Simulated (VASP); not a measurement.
# A VASP study of EuCd2Sb2 (r2SCAN + rVV10 + U): structure first, properties next, part 11 of 12

Aim: relax EuCd2Sb2 with r2SCAN + rVV10 + U, compute its properties on that cell and hold them against experiment. The start is a computed cell from the Materials Project.

VASP 6.6.1, plane waves and PAW; the level of theory is named at each step.

Still holding for the runs below: The cell holds one magnetic atom, so no antiferromagnetic order fits into it. Experiment finds antiferromagnetic order in this phase (below 7.4 K, arxiv:1806.00559), so this ferromagnetic run describes another state. The gap is under twice the smearing width, so the edge states are partly filled and the run can't tell a small gap from a semimetal.

So far. Step 13 (Volume scan with r2SCAN + rVV10 + U (run 7)): The pressure falls from -1.79 to -2.52 GPa. The parabola predicted -2.51 GPa, +0.01 GPa off. The relaxed cell has a = 4.719, c = 7.723 Å (conventional setting).

### Step 15. Fit for r2SCAN + rVV10 + U

This step: Birch-Murnaghan fit, r2SCAN with rVV10, DFT+U (Eu f 6 eV); plane waves and PAW (VASP 6.6.1).

Derived from the runs above.

This step gave:

- pressure derivative of the bulk modulus: 4.564
- r.m.s. error of the fit: 1.70e-5 eV/atom
- minimum inside the sampled range: yes
- bulk modulus: 48.47 GPa
- equilibrium volume of the fit: 29.87 Å³/atom

The energy above the fitted minimum by volume:

```tsv
volume (Å³/atom)	energy above the fitted minimum (eV/atom)
28.00	0.0199
28.60	0.00887
29.19	0.00243
29.79	5.8e-5
30.39	0.00128
30.98	0.00584
31.58	0.0133
```

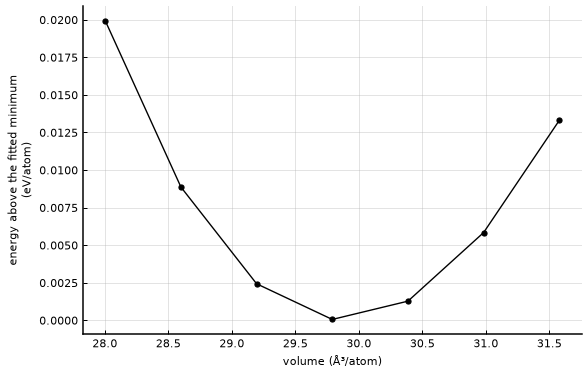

Energy above the fitted minimum against volume.

The fitted volume lies +0.27 % from the relaxed one. At a finite cutoff and mesh the minimum of the energy and the zero of the stress don't quite coincide, and the relaxation stops at a threshold. The atoms bear forces along the scan, since they were held; freeing them would lower the modulus.

### Step 16. Field gradients at the nuclei (r2SCAN + rVV10 + U)

This step: r2SCAN with rVV10, DFT+U (Eu f 6 eV), spin-polarised from a ferromagnetic start; plane waves and PAW (Eu, Cd, Sb) (VASP 6.6.1).

Field gradients probe how far the charge around each nucleus departs from cubic symmetry; LASPH keeps the non-spherical terms inside the spheres.

INCAR

```
SYSTEM = EuCd2Sb2
PREC = Accurate
ENCUT = 450
EDIFF = 1E-07
NELM = 150
ISMEAR = 1
SIGMA = 0.2
LREAL = .FALSE.
ALGO = Normal
METAGGA = R2SCAN
LUSE_VDW = .TRUE.
IVDW_NL = 2
BPARAM = 11.95
CPARAM = 0.0093
LASPH = .TRUE.
NBANDS = 34
ISPIN = 2
MAGMOM = 6.668 -0.009 -0.009 -0.026 -0.026
LDAU = .TRUE.
LDAUTYPE = 2
LDAUL = 3 -1 -1
LDAUU = 6 0 0
LDAUJ = 0 0 0
LDAUPRINT = 1
LMAXMIX = 6
AMIX = 0.2
BMIX = 1E-04
AMIX_MAG = 0.8
BMIX_MAG = 1E-04
LORBIT = 11
LWAVE = .FALSE.
LCHARG = .FALSE.
KPAR = 4
LEFG = .TRUE.
```

POSCAR

```
EuCd2Sb2
1.0
    4.7192147267      0.0000000000      0.0000000000
   -2.3596073633      4.0869598392      0.0000000000
    0.0000000000      0.0000000000      7.7228826257
Eu Cd Sb
1 2 2
Direct
    0.0000000000      0.0000000000      0.0000000000
    0.6666666700      0.3333333300      0.3670511780
    0.3333333300      0.6666666700      0.6329488220
    0.6666666700      0.3333333300      0.7531574758
    0.3333333300      0.6666666700      0.2468425242
```

KPOINTS

```
Automatic mesh
0
Gamma
6 6 3
0 0 0
```

PAW data sets: Eu, Cd and Sb (PBE family, release 64).

Command:

```console
> mpirun -np 4 vasp_std
```

The log of the run:

```text
[... set-up lines as in an earlier step ...]
 entering main loop
       N       E                     dE             d eps       ncg     rms          rms(c)
Total rVV10 correction in eV:      1.6062076    65.9557333
Total rVV10 correction in eV:      1.6062076    65.9557333
Total rVV10 correction in eV:      1.6062076    65.9557333
Total rVV10 correction in eV:      1.6062076    65.9557333
[... 5 cycles as in an earlier step ...]
Total rVV10 correction in eV:      1.6069983    65.9557328
Total rVV10 correction in eV:      1.6069983    65.9557328
Total rVV10 correction in eV:      1.6069983    65.9557328
Total rVV10 correction in eV:      1.6069983    65.9557328
[... 1 cycle as in an earlier step ...]
Total rVV10 correction in eV:      1.6141616    65.9557328
Total rVV10 correction in eV:      1.6141616    65.9557328
Total rVV10 correction in eV:      1.6141616    65.9557328
Total rVV10 correction in eV:      1.6141616    65.9557328
[... 1 cycle as in an earlier step ...]
Total rVV10 correction in eV:      1.6230503    65.9557328
Total rVV10 correction in eV:      1.6230503    65.9557328
Total rVV10 correction in eV:      1.6230503    65.9557328
Total rVV10 correction in eV:      1.6230503    65.9557328
[... 1 cycle as in an earlier step ...]
Total rVV10 correction in eV:      1.6329007    65.9557328
Total rVV10 correction in eV:      1.6329007    65.9557328
Total rVV10 correction in eV:      1.6329007    65.9557328
Total rVV10 correction in eV:      1.6329007    65.9557328
[... 1 cycle as in an earlier step ...]
Total rVV10 correction in eV:      1.6452531    65.9557328
Total rVV10 correction in eV:      1.6452531    65.9557328
Total rVV10 correction in eV:      1.6452531    65.9557328
Total rVV10 correction in eV:      1.6452531    65.9557328
[... 1 cycle as in an earlier step ...]
Total rVV10 correction in eV:      1.6456125    65.9557328
Total rVV10 correction in eV:      1.6456125    65.9557328
Total rVV10 correction in eV:      1.6456125    65.9557328
Total rVV10 correction in eV:      1.6456125    65.9557328
[... 1 cycle as in an earlier step ...]
Total rVV10 correction in eV:      1.6451577    65.9557328
Total rVV10 correction in eV:      1.6451577    65.9557328
Total rVV10 correction in eV:      1.6451577    65.9557328
Total rVV10 correction in eV:      1.6451577    65.9557328
[... 1 cycle as in an earlier step ...]
Total rVV10 correction in eV:      1.6444192    65.9557328
Total rVV10 correction in eV:      1.6444192    65.9557328
Total rVV10 correction in eV:      1.6444192    65.9557328
Total rVV10 correction in eV:      1.6444192    65.9557328
[... 1 cycle as in an earlier step ...]
Total rVV10 correction in eV:      1.6446120    65.9557328
Total rVV10 correction in eV:      1.6446120    65.9557328
Total rVV10 correction in eV:      1.6446120    65.9557328
Total rVV10 correction in eV:      1.6446120    65.9557328
[... 1 cycle as in an earlier step ...]
Total rVV10 correction in eV:      1.6442071    65.9557328
Total rVV10 correction in eV:      1.6442071    65.9557328
Total rVV10 correction in eV:      1.6442071    65.9557328
Total rVV10 correction in eV:      1.6442071    65.9557328
[... 1 cycle as in an earlier step ...]
Total rVV10 correction in eV:      1.6439535    65.9557328
Total rVV10 correction in eV:      1.6439535    65.9557328
Total rVV10 correction in eV:      1.6439535    65.9557328
Total rVV10 correction in eV:      1.6439535    65.9557328
[... 1 cycle as in an earlier step ...]
Total rVV10 correction in eV:      1.6440197    65.9557328
Total rVV10 correction in eV:      1.6440197    65.9557328
Total rVV10 correction in eV:      1.6440197    65.9557328
Total rVV10 correction in eV:      1.6440197    65.9557328
DAV:  17    -0.132194864683E+03    0.16915E-05   -0.19310E-05  3840   0.651E-02    0.713E-02
Total rVV10 correction in eV:      1.6440425    65.9557328
Total rVV10 correction in eV:      1.6440425    65.9557328
Total rVV10 correction in eV:      1.6440425    65.9557328
Total rVV10 correction in eV:      1.6440425    65.9557328
DAV:  18    -0.132194864467E+03    0.21638E-06   -0.48662E-06  3656   0.233E-02    0.181E-02
Total rVV10 correction in eV:      1.6440569    65.9557328
Total rVV10 correction in eV:      1.6440569    65.9557328
Total rVV10 correction in eV:      1.6440569    65.9557328
Total rVV10 correction in eV:      1.6440569    65.9557328
DAV:  19    -0.132194864639E+03   -0.17239E-06   -0.21409E-06  3752   0.257E-02    0.139E-02
Total rVV10 correction in eV:      1.6440614    65.9557328
Total rVV10 correction in eV:      1.6440614    65.9557328
Total rVV10 correction in eV:      1.6440614    65.9557328
Total rVV10 correction in eV:      1.6440614    65.9557328
DAV:  20    -0.132194864334E+03    0.30533E-06   -0.55794E-07  2768   0.515E-03    0.202E-02
Total rVV10 correction in eV:      1.6440488    65.9557328
Total rVV10 correction in eV:      1.6440488    65.9557328
Total rVV10 correction in eV:      1.6440488    65.9557328
Total rVV10 correction in eV:      1.6440488    65.9557328
DAV:  21    -0.132194864105E+03    0.22874E-06   -0.18187E-07  2224   0.632E-03    0.620E-03
Total rVV10 correction in eV:      1.6440457    65.9557328
Total rVV10 correction in eV:      1.6440457    65.9557328
Total rVV10 correction in eV:      1.6440457    65.9557328
Total rVV10 correction in eV:      1.6440457    65.9557328
DAV:  22    -0.132194864103E+03    0.20582E-08   -0.83882E-08  1592   0.352E-03
Total rVV10 correction in eV:      1.6440490    65.9557328
Total rVV10 correction in eV:      1.6440490    65.9557328
Total rVV10 correction in eV:      1.6440490    65.9557328
Total rVV10 correction in eV:      1.6440490    65.9557328
Total rVV10 correction in eV:      1.6440475    65.9557328
Total rVV10 correction in eV:      1.6440475    65.9557328
Total rVV10 correction in eV:      1.6440475    65.9557328
Total rVV10 correction in eV:      1.6440475    65.9557328
ion   1
     0.0000000     0.0000000    -0.0000000    -0.2588322    -0.0000000     0.0000000
     0.0000620     0.0000000    -0.0000000    -0.2588322    -0.0000000     0.0000000
     0.0000854     0.0000000    -0.0000000    -0.2588322    -0.0000000     0.0000000
     0.0001176     0.0000000    -0.0000000    -0.2588322    -0.0000000     0.0000000
     0.0001620     0.0000000    -0.0000000    -0.2588322    -0.0000000     0.0000000

     0.0000000     0.0000002    -0.0000000   -12.4893192    -0.0000000     0.0000001
     0.0000620     0.0000002    -0.0000000   -12.4854949    -0.0000000     0.0000001
     0.0000854     0.0000002    -0.0000000   -12.4836629    -0.0000000     0.0000001
     0.0001176     0.0000002    -0.0000000   -12.4808670    -0.0000000     0.0000001
     0.0001620     0.0000002    -0.0000000   -12.4766224    -0.0000000     0.0000001

ion   2
     0.0000000     0.0000000    -0.0000000     0.3070518    -0.0000000     0.0000000
     0.0000561     0.0000000    -0.0000000     0.3070518    -0.0000000     0.0000000
     0.0000772     0.0000000    -0.0000000     0.3070518    -0.0000000     0.0000000
     0.0001064     0.0000000    -0.0000000     0.3070518    -0.0000000     0.0000000
     0.0001465     0.0000000    -0.0000000     0.3070518    -0.0000000     0.0000000

     0.0000000     0.0000000    -0.0000000   -11.4350333    -0.0000000     0.0000000
     0.0000561     0.0000000    -0.0000000   -11.4321150    -0.0000000     0.0000000
     0.0000772     0.0000000    -0.0000000   -11.4305018    -0.0000000     0.0000000
     0.0001064     0.0000000    -0.0000000   -11.4278981    -0.0000000     0.0000000
     0.0001465     0.0000000    -0.0000000   -11.4237124    -0.0000000     0.0000000

ion   3
     0.0000000     0.0000000    -0.0000000     0.3070518    -0.0000000     0.0000000
     0.0000561     0.0000000    -0.0000000     0.3070518    -0.0000000     0.0000000
     0.0000772     0.0000000    -0.0000000     0.3070518    -0.0000000     0.0000000
     0.0001064     0.0000000    -0.0000000     0.3070518    -0.0000000     0.0000000
     0.0001465     0.0000000    -0.0000000     0.3070518    -0.0000000     0.0000000

     0.0000000     0.0000000    -0.0000000   -11.4350333    -0.0000000     0.0000000
     0.0000561     0.0000000    -0.0000000   -11.4321150    -0.0000000     0.0000000
     0.0000772     0.0000000    -0.0000000   -11.4305018    -0.0000000     0.0000000
     0.0001064     0.0000000    -0.0000000   -11.4278981    -0.0000000     0.0000000
     0.0001465     0.0000000    -0.0000000   -11.4237124    -0.0000000     0.0000000

ion   4
     0.0000000     0.0000000    -0.0000000    -0.0396864    -0.0000000     0.0000000
     0.0000576     0.0000000    -0.0000000    -0.0396864    -0.0000000     0.0000000
     0.0000793     0.0000000    -0.0000000    -0.0396864    -0.0000000     0.0000000
     0.0001092     0.0000000    -0.0000000    -0.0396864    -0.0000000     0.0000000
     0.0001504     0.0000000    -0.0000000    -0.0396864    -0.0000000     0.0000000

     0.0000000     0.0000000    -0.0000000     9.5864958    -0.0000000     0.0000000
     0.0000576     0.0000000    -0.0000000     9.5847803    -0.0000000     0.0000000
     0.0000793     0.0000000    -0.0000000     9.5838999    -0.0000000     0.0000000
     0.0001092     0.0000000    -0.0000000     9.5825192    -0.0000000     0.0000000
     0.0001504     0.0000000    -0.0000000     9.5803638    -0.0000000     0.0000000

ion   5
     0.0000000     0.0000000    -0.0000000    -0.0396864    -0.0000000     0.0000000
     0.0000576     0.0000000    -0.0000000    -0.0396864    -0.0000000     0.0000000
     0.0000793     0.0000000    -0.0000000    -0.0396864    -0.0000000     0.0000000
     0.0001092     0.0000000    -0.0000000    -0.0396864    -0.0000000     0.0000000
     0.0001504     0.0000000    -0.0000000    -0.0396864    -0.0000000     0.0000000

     0.0000000     0.0000000    -0.0000000     9.5864958    -0.0000000     0.0000000
     0.0000576     0.0000000    -0.0000000     9.5847803    -0.0000000     0.0000000
     0.0000793     0.0000000    -0.0000000     9.5838999    -0.0000000     0.0000000
     0.0001092     0.0000000    -0.0000000     9.5825192    -0.0000000     0.0000000
     0.0001504     0.0000000    -0.0000000     9.5803638    -0.0000000     0.0000000

   1 F= -.13219486E+03 E0= -.13219501E+03  d E =0.425016E-03  mag=     6.9968
```

Wall time 3.5 min (4 MPI ranks of Intel Xeon 6975P-C (Granite Rapids), shared host); peak memory 2.6 GiB.

(Part 11 of 12 ends here.)

[Lines on the potential files, build, host, timing and source positions are cut from VASP's logs without a mark.]

[Logs are printed without paths, hosts, clocks, repeated set-up lines and the standing remarks that a program may print on its own settings, such as how far it seeks lower states.]

[Hosts, paths, dates, database ids (printed as entryN), source tags and the programs' standing remarks are cut or masked in the printed files.]

[A measured line is paired with the nearest computed mode of its activity, which favours agreement.]

[In band tables of VASP the shares of atoms and orbitals are scaled to a sum of 1 inside the atoms' spheres.]
